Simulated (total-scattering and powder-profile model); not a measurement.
# Si₃N₄: G(r) from the crystal structure

Si₃N₄, hexagonal, space group P6₃/m (No. 176); a = 7.604 Å and c = 2.906 Å. G(r) = 4πr(ρ(r) − ρ₀) was simulated for X-rays from the atoms' positions and thermal motion, cut at Q = 24 Å⁻¹ as a measurement would be.

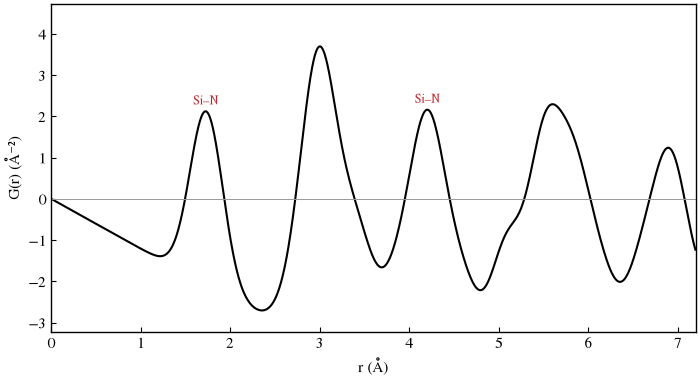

The first peak, at 1.72 Å, comes from Si–N pairs: in the structure Si has four N neighbours at 1.73 Å. Next come N–N pairs at 2.78 to 2.91 Å and Si–Si pairs at 2.91 to 3.05 Å. Below the first distance there are no pairs, so G(r) falls along −4πρ₀r, here with ρ₀ = 0.096 atoms/Å³. With X-rays a pair counts by the product of its electrons: Si–Si weighs 4.0 times as much as N–N.
